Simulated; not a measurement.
## Preparing Al2ZnS4 (Fd-3m) as a host crystal

Aim: the runs on the perfect crystal Al2ZnS4 (Fd-3m) that a defect calculation needs first.

Calculated with an electronic-structure code; plane-wave PAW DFT, PBEsol; relaxation of the defect-free supercell from random displacements, a test of the host's stability; PAW set soft_1.

### 1. The starting structure

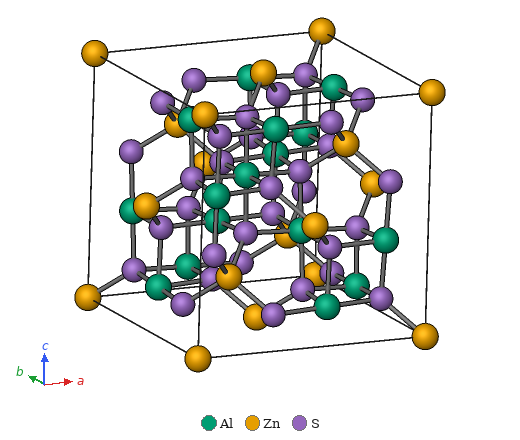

The cell as given, slightly off an axis (aluminium teal, zinc orange, sulfur purple). Bonds to atoms that aren't drawn are left out. Some periodic images of atoms are drawn too.

The cell holds 56 atoms: 16 Al, 8 Zn and 32 S. Cell: a = 9.974 Å, b = 9.974 Å, c = 9.974 Å, α = 90.0°, β = 90.0°, γ = 90.0°.

### 2. Defect free supercell relaxed from displaced atoms

The input displaces the atoms at random before the relaxation, so that it can leave a symmetric saddle if there is one.

pristine.rattled/input.yaml

```yaml
crystal:
  lattice:
    - [9.9735165948, 0.0, 0.0]
    - [0.0, 9.9735165948, 0.0]
    - [0.0, 0.0, 9.9735165948]
  atoms:
    - { symbol: Al, position: [0.375, 0.375, 0.625] }
    - { symbol: Al, position: [0.375, 0.875, 0.125] }
    - { symbol: Al, position: [0.875, 0.375, 0.125] }
    - { symbol: Al, position: [0.875, 0.875, 0.625] }
    - { symbol: Al, position: [0.375, 0.125, 0.875] }
    - { symbol: Al, position: [0.375, 0.625, 0.375] }
    - { symbol: Al, position: [0.875, 0.125, 0.375] }
    - { symbol: Al, position: [0.875, 0.625, 0.875] }
    - { symbol: Al, position: [0.125, 0.125, 0.625] }
    - { symbol: Al, position: [0.125, 0.625, 0.125] }
    - { symbol: Al, position: [0.625, 0.125, 0.125] }
    - { symbol: Al, position: [0.625, 0.625, 0.625] }
    - { symbol: Al, position: [0.125, 0.375, 0.875] }
    - { symbol: Al, position: [0.125, 0.875, 0.375] }
    - { symbol: Al, position: [0.625, 0.375, 0.375] }
    - { symbol: Al, position: [0.625, 0.875, 0.875] }
    - { symbol: Zn, position: [0.25, 0.25, 0.25] }
    - { symbol: Zn, position: [0.25, 0.75, 0.75] }
    - { symbol: Zn, position: [0.75, 0.25, 0.75] }
    - { symbol: Zn, position: [0.75, 0.75, 0.25] }
    - { symbol: Zn, position: [0.0, 0.0, 0.0] }
    - { symbol: Zn, position: [0.0, 0.5, 0.5] }
    - { symbol: Zn, position: [0.5, 0.0, 0.5] }
    - { symbol: Zn, position: [0.5, 0.5, 0.0] }
    - { symbol: S, position: [0.3840740128, 0.1159259872, 0.1159259872] }
    - { symbol: S, position: [0.3840740128, 0.6159259872, 0.6159259872] }
    - { symbol: S, position: [0.8840740128, 0.1159259872, 0.6159259872] }
    - { symbol: S, position: [0.8840740128, 0.6159259872, 0.1159259872] }
    - { symbol: S, position: [0.3659259872, 0.3659259872, 0.8659259872] }
    - { symbol: S, position: [0.3659259872, 0.8659259872, 0.3659259872] }
    - { symbol: S, position: [0.8659259872, 0.3659259872, 0.3659259872] }
    - { symbol: S, position: [0.8659259872, 0.8659259872, 0.8659259872] }
    - { symbol: S, position: [0.3840740128, 0.3840740128, 0.3840740128] }
    - { symbol: S, position: [0.3840740128, 0.8840740128, 0.8840740128] }
    - { symbol: S, position: [0.8840740128, 0.3840740128, 0.8840740128] }
    - { symbol: S, position: [0.8840740128, 0.8840740128, 0.3840740128] }
    - { symbol: S, position: [0.3659259872, 0.1340740128, 0.6340740128] }
    - { symbol: S, position: [0.3659259872, 0.6340740128, 0.1340740128] }
    - { symbol: S, position: [0.8659259872, 0.1340740128, 0.1340740128] }
    - { symbol: S, position: [0.8659259872, 0.6340740128, 0.6340740128] }
    - { symbol: S, position: [0.1340740128, 0.3659259872, 0.6340740128] }
    - { symbol: S, position: [0.1340740128, 0.8659259872, 0.1340740128] }
    - { symbol: S, position: [0.6340740128, 0.3659259872, 0.1340740128] }
    - { symbol: S, position: [0.6340740128, 0.8659259872, 0.6340740128] }
    - { symbol: S, position: [0.1340740128, 0.1340740128, 0.8659259872] }
    - { symbol: S, position: [0.1340740128, 0.6340740128, 0.3659259872] }
    - { symbol: S, position: [0.6340740128, 0.1340740128, 0.3659259872] }
    - { symbol: S, position: [0.6340740128, 0.6340740128, 0.8659259872] }
    - { symbol: S, position: [0.1159259872, 0.3840740128, 0.1159259872] }
    - { symbol: S, position: [0.1159259872, 0.8840740128, 0.6159259872] }
    - { symbol: S, position: [0.6159259872, 0.3840740128, 0.6159259872] }
    - { symbol: S, position: [0.6159259872, 0.8840740128, 0.1159259872] }
    - { symbol: S, position: [0.1159259872, 0.1159259872, 0.3840740128] }
    - { symbol: S, position: [0.1159259872, 0.6159259872, 0.8840740128] }
    - { symbol: S, position: [0.6159259872, 0.1159259872, 0.8840740128] }
    - { symbol: S, position: [0.6159259872, 0.6159259872, 0.3840740128] }
basis:
  ecutwfc: 420
  xc_grid: 2
hamiltonian:
  xc: pbesol
  pseudopotentials: { kind: paw, paw: { folder: soft_1 }, xc_functional: pbe }
kpoints:
  mp_grid: { grid: [1, 1, 1] }
scf:
  occupations: { method: fermi_dirac, width: 0.01 }
  max_iter: 80
output:
  forces: true
relax:
  f_tol: 0.01
  max_steps: 120
  random_displacement: { amplitude: 0.08, seed: 8593 }
checkpoint:
  write: "../pristine.rattled.run"
  compress: false
  write_wavefunctions: false
  write_every: 100000
```

Launch:

```console
> dft run input.yaml --threads 4 --pin off --max-ram 7536MiB --backend cpu --events-out ev --progress --plain --runs-dir out
```

Numbers of over 12 decimals in the logs are rounded to 6 here.

What it wrote:

```text
[... repeated set-up lines and file paths are left out, and long positions are rounded to six places ...]
Engine: dft, aarch64-unknown-linux-gnu
Pseudopotentials: kind: paw
Pseudopotential: Al, paw, valence charge 3, recommended cutoff 420 eV (normal), soft_1/Al.paw
Pseudopotential: Zn, paw, valence charge 12, recommended cutoff 420 eV (normal), soft_1/Zn.paw
Pseudopotential: S, paw, valence charge 6, recommended cutoff 420 eV (normal), soft_1/S.paw
Functional definition: PBEsol
  exchange = pbesol_x
  correlation = pbesol_c
Crystal: 56 atoms, lattice volume = 992.076 Å³
Basis set: ecut = 420 eV, 19381 PW (Γ), exchange–correlation on 144×144×144 points (8 copies of the dense FFT grid, shifted against one another)
Bands: 224, of which v1, the nominal top of the filled ones, is band 168 counted from 1 (167 counted from 0)
Symmetry: 1 space group operations
k-points: 1
Non-local potential: Al, projectors of the file, l = 0: 2, l = 1: 2, l = 2: 1
Non-local potential: Zn, projectors of the file, l = 0: 2, l = 1: 2, l = 2: 3, l = 3: 1
Non-local potential: S, projectors of the file, l = 0: 2, l = 1: 2, l = 2: 1
PAW form: soft (Blöchl's): semilocal exchange-correlation on the pseudo side does not see the compensation charge
PAW frozen core: Al, regenerated for the run's functional, and the local potential with it (the file was generated under x = pbe(κ = 0.804, μ = 0.219515), c = pbe(β = 0.066725))
PAW frozen core: Zn, regenerated for the run's functional, and the local potential with it (the file was generated under x = pbe(κ = 0.804, μ = 0.219515), c = pbe(β = 0.066725))
PAW frozen core: S, regenerated for the run's functional, and the local potential with it (the file was generated under x = pbe(κ = 0.804, μ = 0.219515), c = pbe(β = 0.066725))
PAW one-centre angular grid: Al, 110 points (default); XC on 64 Gauss nodes
PAW one-centre angular grid: Zn, 590 points (default); XC on 64 Gauss nodes
PAW one-centre angular grid: S, 110 points (default); XC on 64 Gauss nodes
Initial density: superposition of atomic densities (chi_scale 0.1, normalization cell, long waves kept (reshape's long-wave potential 0.09 eV rms))
Initial wavefunctions: pseudopotential atomic-orbital guess
Functional: x = pbesol(κ = 0.804, μ = 0.123457), c = pbesol(β = 0.046)
SCF iter   1: F=—  HF=-63018.768025 eV  |F-HF|=—  |Δ(HF+E_count)|=         —  Δρ=4.99e-2  dr2=1.85e1  ethr=3.10e-3  ⟨swp⟩=9.0  Hψ=1228  notcnv=0  defer=40
preconditioner: auto → Resta (q_TF=auto, 2.278 Å⁻¹)  ε∞=4.8  [insulator: Δε(μ)=2.545 eV  Ē_g=11.115 eV  σ=0.010 eV  W_gap=1.00  n_scr=202 (ndim 8)  ℏωp=21.6 eV  f_vac=0.000  D(μ)=0.00/eV (n_scr^D=0)  ε∞_Penn≈4.8]
SCF iter   2: F=—  HF=-63014.090760 eV  |F-HF|=—  |Δ(HF+E_count)|=    4.68e0  Δρ=2.03e-2  dr2=3.64e0  ethr=3.10e-3  ⟨swp⟩=2.0  Hψ=399  notcnv=0  defer=51
SCF iter   3: F=—  HF=-63013.198802 eV  |F-HF|=—  |Δ(HF+E_count)|=   8.92e-1  Δρ=1.26e-2  dr2=1.07e0  ethr=1.08e-3  ⟨swp⟩=2.0  Hψ=399  notcnv=0  defer=51
SCF iter   4: F=—  HF=-63012.885154 eV  |F-HF|=—  |Δ(HF+E_count)|=   3.14e-1  Δρ=4.31e-3  dr2=1.03e-1  ethr=3.17e-4  ⟨swp⟩=2.0  Hψ=314  notcnv=0  defer=51
SCF iter   5: F=—  HF=-63012.896936 eV  |F-HF|=—  |Δ(HF+E_count)|=   1.18e-2  Δρ=6.52e-4  dr2=4.84e-3  ethr=3.06e-5  ⟨swp⟩=2.0  Hψ=399  notcnv=0  defer=51
SCF iter   6: F=—  HF=-63012.898475 eV  |F-HF|=—  |Δ(HF+E_count)|=   1.54e-3  Δρ=4.50e-4  dr2=1.29e-3  ethr=1.44e-6  ⟨swp⟩=2.0  Hψ=314  notcnv=0  defer=51
SCF iter   7: F=—  HF=-63012.899407 eV  |F-HF|=—  |Δ(HF+E_count)|=   9.32e-4  Δρ=2.82e-4  dr2=5.40e-4  ethr=3.84e-7  ⟨swp⟩=2.0  Hψ=312  notcnv=0  defer=51
SCF iter   8: F=—  HF=-63012.899499 eV  |F-HF|=—  |Δ(HF+E_count)|=   9.23e-5  Δρ=7.10e-5  dr2=7.84e-5  ethr=1.61e-7  ⟨swp⟩=2.0  Hψ=271  notcnv=0  defer=51
SCF iter   9: F=—  HF=-63012.899539 eV  |F-HF|=—  |Δ(HF+E_count)|=   4.00e-5  Δρ=3.03e-5  dr2=6.35e-6  ethr=2.33e-8  ⟨swp⟩=2.0  Hψ=306  notcnv=0  defer=51
SCF iter  10: F=-63012.899541 eV  HF=-63012.899544 eV  |F-HF|=2.64e-6  |Δ(HF+E_count)|=   4.50e-6  Δρ=1.82e-5  dr2=1.76e-6  ethr=7.44e-10  ⟨swp⟩=5.0  Hψ=828  notcnv=0
SCF 1 converged in 10 iterations: F = -63012.899541 eV  dr2 = 1.76e-6
  greatest PAW one-centre occupation: 0.984 electrons in one spin orbital (limit 2), on the Zn atom at site 19 (counted from 0), in its partial waves of l = 2
relax step   1: F+E_penalty+E_count = -63012.89954092 eV  Δ(F+E_penalty+E_count) = +0.000e0 eV  max|allowed force component| = 1.160e0 eV/Å  Δτ_max = 0.0000 Å  (10 SCF iters, dr2 threshold 2.50e-6 eV, accepted)
[... the SCF cycles and remarks between the steps are left out from here to the last step ...]
relax step   2: F+E_penalty+E_count = -63014.08733972 eV  Δ(F+E_penalty+E_count) = -1.188e0 eV  max|allowed force component| = 5.707e-1 eV/Å  Δτ_max = 0.1116 Å  (6 SCF iters, dr2 threshold 8.41e-5 eV, accepted)
relax step   3: F+E_penalty+E_count = -63014.45531380 eV  Δ(F+E_penalty+E_count) = -3.680e-1 eV  max|allowed force component| = 1.825e-2 eV/Å  Δτ_max = 0.1207 Å  (6 SCF iters, dr2 threshold 2.04e-5 eV, accepted)
relax step   4: F+E_penalty+E_count = -63014.45531560 eV  Δ(F+E_penalty+E_count) = -1.807e-6 eV  max|allowed force component| = 1.823e-2 eV/Å  Δτ_max = 0.0000 Å  (4 SCF iters, accepted)
SCF iter   1: F=—  HF=-63014.454124 eV  |F-HF|=—  |Δ(HF+E_count)|=         —  Δρ=2.28e-4  dr2=3.17e-4  ethr=1.14e-6  ⟨swp⟩=3.0  Hψ=580  notcnv=0  defer=51
SCF iter   2: F=—  HF=-63014.454029 eV  |F-HF|=—  |Δ(HF+E_count)|=   9.54e-5  Δρ=1.22e-4  dr2=8.23e-5  ethr=9.43e-8  ⟨swp⟩=1.0  Hψ=258  notcnv=0  defer=51
SCF iter   3: F=—  HF=-63014.455796 eV  |F-HF|=—  |Δ(HF+E_count)|=   1.77e-3  Δρ=1.89e-5  dr2=3.34e-6  ethr=2.45e-8  ⟨swp⟩=2.0  Hψ=309  notcnv=0  defer=51
SCF iter   4: F=—  HF=-63014.455796 eV  |F-HF|=—  |Δ(HF+E_count)|=   3.54e-7  Δρ=1.59e-5  dr2=1.38e-6  ethr=9.95e-10  ⟨swp⟩=2.0  Hψ=339  notcnv=0  defer=51
SCF iter   5: F=-63014.455795 eV  HF=-63014.455795 eV  |F-HF|=5.32e-8  |Δ(HF+E_count)|=   5.82e-7  Δρ=3.12e-6  dr2=9.43e-8  ethr=2.98e-11  ⟨swp⟩=4.0  Hψ=977  notcnv=0
SCF 5 converged in 5 iterations: F = -63014.455795 eV  dr2 = 9.43e-8
relax step   5: F+E_penalty+E_count = -63014.45579498 eV  Δ(F+E_penalty+E_count) = -4.794e-4 eV  max|allowed force component| = 5.950e-4 eV/Å  Δτ_max = 0.0061 Å  (5 SCF iters, accepted)
SCF converged after 5 iterations
Free energy (F): -63014.455795 eV
Harris-Foulkes:  -63014.455795 eV  (|F-HF|=5.32e-8)
Internal energy: -63014.455795 eV  (E = F + TS)
E sigma→0 (E₀):  -63014.455795 eV
Fermi energy:    7.408210 eV
--- Per-component energies (eV) ---
  E_band       = 308.404339
  E_kinetic    = 5008.426922
  E_local      = -22163.979240  (includes V_loc(G=0)·N_el)
  E_nonlocal   = 7817.080428
  E_hartree    = 8467.958869
  E_xc         = -4072.985013
  E_vxc        = -3571.705663  (∫ρ·V_xc dr)
  E_paw        = -41136.064490  (= ΣΔE_a)
  E_vpaw       = -3717.344623  (= ΣTr[D̂ρ^β])
  E_aug_tail   = -0.001867  (compensation charges beyond the density's cutoff)
  E_ewald      = -16943.558856
  E_core_change = 8.667452  (= ΣΔE_core)
  E_smearing   = -0.000000  (= −TS)
  E_closure    = -0.000000  (closes the sum)
  Σ components = -63014.455795   (vs F -63014.455795, Δ=0.00e0)
--- Forces (eV/Å), atoms counted from 1 ---
  atom   1  Al     0.00016442     0.00005379    -0.00029092
  atom   2  Al    -0.00028972    -0.00002260    -0.00041602
  atom   3  Al    -0.00011469     0.00032518     0.00029724
  atom   4  Al     0.00030309    -0.00004819     0.00012199
  atom   5  Al    -0.00024145    -0.00000620     0.00032641
  atom   6  Al    -0.00001301    -0.00013539     0.00022304
  atom   7  Al     0.00002717    -0.00034637     0.00005782
  atom   8  Al    -0.00002966    -0.00019256     0.00027512
  atom   9  Al     0.00000748     0.00015671    -0.00021649
  atom  10  Al     0.00059535    -0.00003393     0.00007459
  atom  11  Al    -0.00002154     0.00058261     0.00004371
  atom  12  Al     0.00010042     0.00033305    -0.00014543
  atom  13  Al    -0.00006565    -0.00006976     0.00002811
  atom  14  Al    -0.00015967    -0.00033113     0.00016243
  atom  15  Al     0.00014620    -0.00018159     0.00033473
  atom  16  Al     0.00013052    -0.00014226     0.00028972
  atom  17  Zn     0.00012108     0.00010619     0.00024070
  atom  18  Zn    -0.00047635    -0.00008467    -0.00018277
  atom  19  Zn     0.00008900    -0.00019020    -0.00023178
  atom  20  Zn    -0.00023411    -0.00004605    -0.00031156
  atom  21  Zn    -0.00021127    -0.00006128     0.00022509
  atom  22  Zn    -0.00008799     0.00006136    -0.00020366
  atom  23  Zn    -0.00010731    -0.00004116    -0.00023117
  atom  24  Zn    -0.00016566    -0.00013888    -0.00053332
  atom  25  S      0.00014845    -0.00005862    -0.00001149
  atom  26  S     -0.00012852    -0.00012589     0.00005747
  atom  27  S      0.00011189     0.00036872    -0.00006728
  atom  28  S      0.00022032    -0.00002202     0.00014337
  atom  29  S     -0.00019010    -0.00022333    -0.00022307
  atom  30  S     -0.00013632    -0.00030663    -0.00010963
  atom  31  S      0.00018395    -0.00004617     0.00006257
  atom  32  S     -0.00045391    -0.00019687    -0.00005175
  atom  33  S      0.00004784     0.00001157    -0.00011600
  atom  34  S      0.00017072     0.00019824     0.00020093
  atom  35  S      0.00036739     0.00005869     0.00031519
  atom  36  S      0.00001209     0.00028382     0.00037345
  atom  37  S     -0.00001922    -0.00005155     0.00034000
  atom  38  S      0.00001629     0.00012419    -0.00017340
  atom  39  S      0.00011904    -0.00020086    -0.00004764
  atom  40  S     -0.00008237     0.00030990     0.00004135
  atom  41  S      0.00012105    -0.00031619     0.00024465
  atom  42  S     -0.00029752    -0.00008664    -0.00004070
  atom  43  S     -0.00007880     0.00008958    -0.00011227
  atom  44  S      0.00002442     0.00001943     0.00003697
  atom  45  S      0.00019105     0.00015498    -0.00015271
  atom  46  S      0.00007223    -0.00013090    -0.00006563
  atom  47  S     -0.00024588    -0.00011409     0.00001067
  atom  48  S     -0.00015937    -0.00001611    -0.00014584
  atom  49  S      0.00012359    -0.00012402    -0.00013442
  atom  50  S      0.00013315     0.00000535    -0.00000062
  atom  51  S      0.00006478     0.00042158     0.00010142
  atom  52  S     -0.00015686     0.00022972    -0.00021365
  atom  53  S      0.00017071     0.00018127    -0.00004585
  atom  54  S      0.00008504     0.00004996     0.00000400
  atom  55  S     -0.00004062    -0.00008053     0.00002965
  atom  56  S      0.00015927     0.00004734    -0.00018243
  max |Σ_I F_I| component: 2.04e-5 eV/Å
--- Relaxed structure (5 steps of the walk, 5 accepted, 0 SCFs on fresh bases) ---
  F+E_penalty+E_count = -63014.45579498 eV   max|allowed force component| = 5.950e-4 eV/Å
  atoms:
    - { symbol: Al, position: [0.374544, 0.374684, 0.625213] }
    - { symbol: Al, position: [0.374560, 0.874683, 0.125216] }
    - { symbol: Al, position: [0.874548, 0.374677, 0.125196] }
    - { symbol: Al, position: [0.874545, 0.874679, 0.625198] }
    - { symbol: Al, position: [0.374556, 0.124687, 0.875201] }
    - { symbol: Al, position: [0.374545, 0.624688, 0.375206] }
    - { symbol: Al, position: [0.874549, 0.124694, 0.375207] }
    - { symbol: Al, position: [0.874552, 0.624690, 0.875198] }
    - { symbol: Al, position: [0.124544, 0.124678, 0.625214] }
    - { symbol: Al, position: [0.124533, 0.624690, 0.125209] }
    - { symbol: Al, position: [0.624551, 0.124665, 0.125209] }
    - { symbol: Al, position: [0.624546, 0.624666, 0.625213] }
    - { symbol: Al, position: [0.124552, 0.374689, 0.875208] }
    - { symbol: Al, position: [0.124556, 0.874695, 0.375206] }
    - { symbol: Al, position: [0.624541, 0.374685, 0.375198] }
    - { symbol: Al, position: [0.624553, 0.874683, 0.875201] }
    - { symbol: Zn, position: [0.249546, 0.249682, 0.250201] }
    - { symbol: Zn, position: [0.249561, 0.749688, 0.750212] }
    - { symbol: Zn, position: [0.749548, 0.249684, 0.750209] }
    - { symbol: Zn, position: [0.749557, 0.749677, 0.250221] }
    - { symbol: Zn, position: [-0.000441, -0.000315, 0.000204] }
    - { symbol: Zn, position: [-0.000448, 0.499681, 0.500206] }
    - { symbol: Zn, position: [0.499560, -0.000311, 0.500217] }
    - { symbol: Zn, position: [0.499556, 0.499690, 0.000227] }
    - { symbol: S, position: [0.383713, 0.115519, 0.116042] }
    - { symbol: S, position: [0.383712, 0.615520, 0.616044] }
    - { symbol: S, position: [0.883707, 0.115514, 0.616044] }
    - { symbol: S, position: [0.883703, 0.615519, 0.116037] }
    - { symbol: S, position: [0.365392, 0.365528, 0.866051] }
    - { symbol: S, position: [0.365393, 0.865529, 0.366051] }
    - { symbol: S, position: [0.865382, 0.365527, 0.366039] }
    - { symbol: S, position: [0.865395, 0.865525, 0.866039] }
    - { symbol: S, position: [0.383705, 0.383848, 0.384371] }
    - { symbol: S, position: [0.383717, 0.883847, 0.884372] }
    - { symbol: S, position: [0.883710, 0.383850, 0.884361] }
    - { symbol: S, position: [0.883717, 0.883849, 0.384363] }
    - { symbol: S, position: [0.365383, 0.133848, 0.634367] }
    - { symbol: S, position: [0.365379, 0.633847, 0.134376] }
    - { symbol: S, position: [0.865387, 0.133845, 0.134367] }
    - { symbol: S, position: [0.865383, 0.633840, 0.634366] }
    - { symbol: S, position: [0.133710, 0.365521, 0.634371] }
    - { symbol: S, position: [0.133722, 0.865525, 0.134371] }
    - { symbol: S, position: [0.633714, 0.365510, 0.134369] }
    - { symbol: S, position: [0.633713, 0.865510, 0.634368] }
    - { symbol: S, position: [0.133716, 0.133851, 0.866047] }
    - { symbol: S, position: [0.133708, 0.633856, 0.366046] }
    - { symbol: S, position: [0.633716, 0.133847, 0.366044] }
    - { symbol: S, position: [0.633716, 0.633846, 0.866047] }
    - { symbol: S, position: [0.115382, 0.383851, 0.116045] }
    - { symbol: S, position: [0.115385, 0.883844, 0.616045] }
    - { symbol: S, position: [0.615380, 0.383832, 0.616039] }
    - { symbol: S, position: [0.615394, 0.883835, 0.116046] }
    - { symbol: S, position: [0.115383, 0.115525, 0.384373] }
    - { symbol: S, position: [0.115387, 0.615524, 0.884370] }
    - { symbol: S, position: [0.615389, 0.115518, 0.884371] }
    - { symbol: S, position: [0.615381, 0.615518, 0.384374] }
```

It took 64 s on 4 threads of Arm Neoverse N1, shared host; peak memory 1 GiB.

The steps of the relaxation:

```csv
step,energy less that of the first step (eV),largest force component (eV/Å)
1,0.0000,1.1597
2,-1.1878,0.5707
3,-1.5558,0.0182
4,-1.5558,0.0182
5,-1.5563,0.0006
```

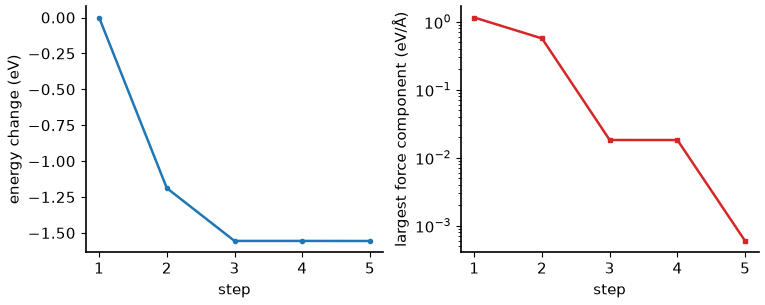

Energy and largest force along the relaxation.

The relaxation ends 28 meV an atom lower than the displaced start, with a largest force component of 6.0e-4 eV/Å.

### 3. Summary of results

| Property | Result |
| --- | --- |
| symmetric supercell less the displaced and relaxed one | 0.000 eV |

**Reading.** The energy fell by 1.556 eV from the randomly displaced start; the atoms end within 0.005 Å of the sites as typed, once the mean shift is taken out. The displaced cell ends within 0.01 eV of the symmetric one, so no lower structure shows in this supercell. All at zero temperature.

[Logs are printed without paths, hosts, clocks, repeated set-up lines and the standing remarks that a program may print on its own settings, such as how far it seeks lower states.]

[Hosts, paths, dates, database ids (printed as entryN), source tags and the programs' standing remarks are cut or masked in the printed files.]

[Runs of the host that timed out are not shown.]

[For some hosts the program warned that the k-mesh of the response run may be too coarse for force constants and the static dielectric constant; such warnings are not always shown.]
